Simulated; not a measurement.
**C2H6O3S: reading failed and doubtful runs**

3 inputs were typed for C2H6O3S. Each is run as it stands; the log then has to tell whether the result can be used.

Method: the settings change from run to run; program: unnamed code, Gaussian basis.

### Step 1. The molecule

The geometry comes from an earlier relaxation with PBE0-D4 in a triple-zeta def2 set; it is a stationary point, not always the lowest conformer.

SMILES `COC(O)(O)S`, 12 atoms, charge 0, spin multiplicity 1.

Atoms are counted from 1 here; the program's logs count them from 0.

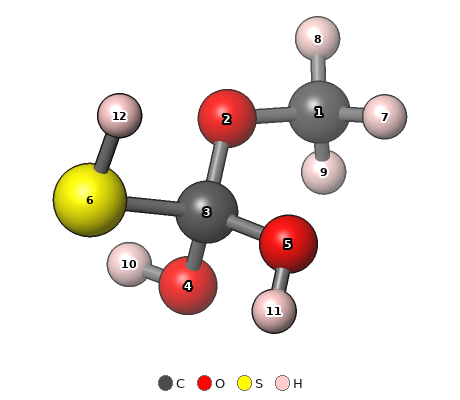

The geometry (carbon dark grey, oxygen red, sulfur yellow, hydrogen pink); atoms are numbered from 1 in the order of the file.

### Step 2. Input 1

Input file in.yaml:

```yaml
crystal:
  periodic: [false, false, false]
  atoms:
    - {symbol: C, position_ang: [-0.600899, -1.393292, 0.730034]}
    - {symbol: O, position_ang: [-0.091518, -0.071682, 0.874912]}
    - {symbol: C, position_ang: [0.268448, 0.537963, -0.299447]}
    - {symbol: O, position_ang: [1.360000, -0.062891, -0.924706]}
    - {symbol: O, position_ang: [-0.786453, 0.484383, -1.176723]}
    - {symbol: S, position_ang: [0.780399, 2.261557, 0.119597]}
    - {symbol: H, position_ang: [-1.590001, -1.383466, 0.269529]}
    - {symbol: H, position_ang: [-0.666250, -1.795970, 1.739273]}
    - {symbol: H, position_ang: [0.073309, -2.009945, 0.131111]}
    - {symbol: H, position_ang: [2.110572, -0.002451, -0.323457]}
    - {symbol: H, position_ang: [-0.500008, 0.873631, -2.008942]}
    - {symbol: H, position_ang: [-0.280696, 2.506964, 0.902716]}
basis:
  gaussian: {orbitals: def2-SVP}
hamiltonian: {xc: {name: HF}}
correlation: {active_space: {window: {electrons: 3, orbitals: 2}}}
```

On the command line:

```bash
$ dft run in.yaml --threads 4 --pin off --events-out ev --progress --plain --max-ram 10444MiB
```

Log:

```text
Functional definition: HF
  name "HF"
  cite "Fock, Z. Phys. 61, 126 (1930) doi:10.1007/BF01340294"
  parent pbe
  exchange = exact_x
  correlation = 0
1152 factors; integrals over basis functions are off by at most 1.3e-3 eV
mean field evaluation 1: about -19069.9660 eV, gradient 4.6e1 eV
mean field evaluation 2: about -19069.9751 eV, gradient 4.6e1 eV
mean field evaluation 4: about -19074.4387 eV, gradient 3.9e0 eV
mean field evaluation 8: about -19074.4938 eV, gradient 2.8e-4 eV
mean field -19074.49381835 eV, -700.9747186679 hartree, gradient 2.0e-6 eV, S^2 0.000000; 0 other end points of the search recorded, 0 dependent functions left out
reference -19074.49381835 eV, -700.9747186679 hartree; 29, 29 occupied and 89, 89 virtual orbitals, 1152 factors
Error: 3 electrons in 2 orbitals form no window around the highest filled level of the reference
```

Wall time 0.8 s (4 threads of Intel Xeon at 2.80GHz, shared host).

Diagnosis: The run stopped with an error. The active space doesn't fit the electrons. Cure: choose a window whose electrons and orbitals fit the reference.

### Step 3. Input 2

Input file in.yaml:

```yaml
crystal:
  periodic: [false, false, false]
  atoms:
    - {symbol: C, position_ang: [-0.600899, -1.393292, 0.730034]}
    - {symbol: O, position_ang: [-0.091518, -0.071682, 0.874912]}
    - {symbol: C, position_ang: [0.268448, 0.537963, -0.299447]}
    - {symbol: O, position_ang: [1.360000, -0.062891, -0.924706]}
    - {symbol: O, position_ang: [-0.786453, 0.484383, -1.176723]}
    - {symbol: S, position_ang: [0.780399, 2.261557, 0.119597]}
    - {symbol: H, position_ang: [-1.590001, -1.383466, 0.269529]}
    - {symbol: H, position_ang: [-0.666250, -1.795970, 1.739273]}
    - {symbol: H, position_ang: [0.073309, -2.009945, 0.131111]}
    - {symbol: H, position_ang: [2.110572, -0.002451, -0.323457]}
    - {symbol: H, position_ang: [-0.500008, 0.873631, -2.008942]}
    - {symbol: H, position_ang: [-0.280696, 2.506964, 0.902716]}
basis:
  gaussian: {orbitals: x2c-TZVPPall}
total_charge: 3
magnetization: {spin_polarized: true, initial_magnetization: 1}
hamiltonian: {xc: {name: BHLYP}}
output: {forces: true}
```

The command is unchanged.

Log (excerpt; [...] marks lines left out):

```text
Functional definition: BHLYP
  name "BHLYP"
  cite "Becke, J. Chem. Phys. 98, 1372 (1993) doi:10.1063/1.464304"
  cite "Becke, Phys. Rev. A 38, 3098 (1988) doi:10.1103/PhysRevA.38.3098"
  cite "Lee, Yang & Parr, Phys. Rev. B 37, 785 (1988) doi:10.1103/PhysRevB.37.785"
[...]
1649 factors; their error is unknown
[...]
mean field -19134.35874386 eV, -703.1747141026 hartree, gradient 1.8e-5 eV, S^2 1.729872; 8 other end points of the search recorded, 0 dependent functions left out
[...]
reference -19134.35890488 eV, -703.1747200202 hartree; 28, 27 occupied and 253, 254 virtual orbitals, 1649 factors
Total energy: -19134.35890488 eV, -703.1747200202 hartree
Relativity: scalar
Atom 0 at    -0.600899    -1.393292     0.730034 Å, force     0.751877     0.300190     3.252874 eV/Å
Atom 1 at    -0.091518    -0.071682     0.874912 Å, force    -0.720255    -1.987853    -0.176734 eV/Å
Atom 2 at     0.268448     0.537963    -0.299447 Å, force     3.009269    -1.986037    -1.229398 eV/Å
Atom 3 at     1.360000    -0.062891    -0.924706 Å, force    -2.292938     1.106176     1.350709 eV/Å
Atom 4 at    -0.786453     0.484383    -1.176723 Å, force    -0.550128     0.590790     0.802040 eV/Å
Atom 5 at     0.780399     2.261557     0.119597 Å, force     0.181630     1.631609    -0.035627 eV/Å
Atom 6 at    -1.590001    -1.383466     0.269529 Å, force    -0.889370    -0.009757    -0.848662 eV/Å
Atom 7 at    -0.666250    -1.795970     1.739273 Å, force    -0.191517     0.144950    -0.017181 eV/Å
Atom 8 at     0.073309    -2.009945     0.131111 Å, force     0.312339    -0.230719    -1.074774 eV/Å
Atom 9 at     2.110572    -0.002451    -0.323457 Å, force     1.013296    -0.422822    -0.232593 eV/Å
Atom 10 at    -0.500008     0.873631    -2.008942 Å, force    -0.113254     0.333227    -2.325438 eV/Å
Atom 11 at    -0.280696     2.506964     0.902716 Å, force    -0.510950     0.530247     0.534784 eV/Å
Dipole moment:    -0.367038     0.220088     0.091359 e Å
```

It took 45 s on 4 threads of Intel Xeon at 2.80GHz, shared host; peak memory 1.2 GiB.

What is wrong: The run converged, but a converged run isn't a right one. The charge is far from anything that the molecule holds. The typed spin has to follow the charge. It asks for charge +3; the species has 0. Its energy belongs to another ion. Cure: type the charge that the molecule really has.

### Step 4. Input 3

Input file in.yaml:

```yaml
crystal:
  periodic: [false, false, false]
  atoms:
    - {symbol: C, position_ang: [-0.600899, -1.393292, 0.730034]}
    - {symbol: O, position_ang: [-0.091518, -0.071682, 0.874912]}
    - {symbol: C, position_ang: [0.268448, 0.537963, -0.299447]}
    - {symbol: O, position_ang: [1.360000, -0.062891, -0.924706]}
    - {symbol: O, position_ang: [-0.786453, 0.484383, -1.176723]}
    - {symbol: S, position_ang: [0.780399, 2.261557, 0.119597]}
    - {symbol: H, position_ang: [-1.590001, -1.383466, 0.269529]}
    - {symbol: H, position_ang: [-0.666250, -1.795970, 1.739273]}
    - {symbol: H, position_ang: [0.073309, -2.009945, 0.131111]}
    - {symbol: H, position_ang: [2.110572, -0.002451, -0.323457]}
    - {symbol: H, position_ang: [-0.500008, 0.873631, -2.008942]}
    - {symbol: H, position_ang: [-0.280696, 2.506964, 0.902716]}
basis:
  gaussian: {orbitals: cc-pVTZ-PP, fitting: {mean_field: def2-universal-jkfit}}
total_charge: 1
magnetization: {spin_polarized: true, initial_magnetization: 1}
hamiltonian: {xc: {name: LC-wPBE}}
output: {forces: true}
```

The command is unchanged.

Log:

```text
Functional definition: LC-wPBE
  name "LC-wPBE"
  cite "Vydrov & Scuseria, J. Chem. Phys. 125, 234109 (2006) doi:10.1063/1.2409292"
  cite "Heyd & Scuseria, J. Chem. Phys. 120, 7274 (2004) doi:10.1063/1.1668634"
  cite "Ernzerhof & Perdew, J. Chem. Phys. 109, 3313 (1998) doi:10.1063/1.476928"
  cite "Perdew, Burke & Ernzerhof, Phys. Rev. Lett. 77, 3865 (1996) doi:10.1103/PhysRevLett.77.3865"
  parent pbe
  parameter omega = 0.4/bohr
  exchange = pbe_x_sr(omega) + exact_x_lr(omega)
  correlation = pbe_c
Error: <dir> the basis set cc-pVTZ-PP has no functions for C
```

Wall time 0.1 s (4 threads of Intel Xeon at 2.80GHz, shared host).

**Diagnosis.** The program refused the input. The basis set is misnamed or doesn't suit the job. It also asks for charge 1 and multiplicity 2, another species or state than the molecule above. To mend it, name an orbital basis set that the library holds for every element here, and set charge and spin to those of the species named.

### Step 5. Summary

```csv
input,level,ended,cause,time
1,HF/def2-SVP,stopped by an error,the active space doesn't fit the electrons,0.8 s
2,BHLYP/x2c-TZVPPall,converged,the charge is far from anything that the molecule holds,45 s
3,LC-wPBE/cc-pVTZ-PP,refused,the basis set is misnamed or doesn't suit the job,0.1 s
```

1 stopped by an error, 1 converged, 1 refused. A refusal costs next to no computing time. The dangerous case is the input that converges on a wrong geometry, charge, spin, basis or grid: often only a look at the input shows it.
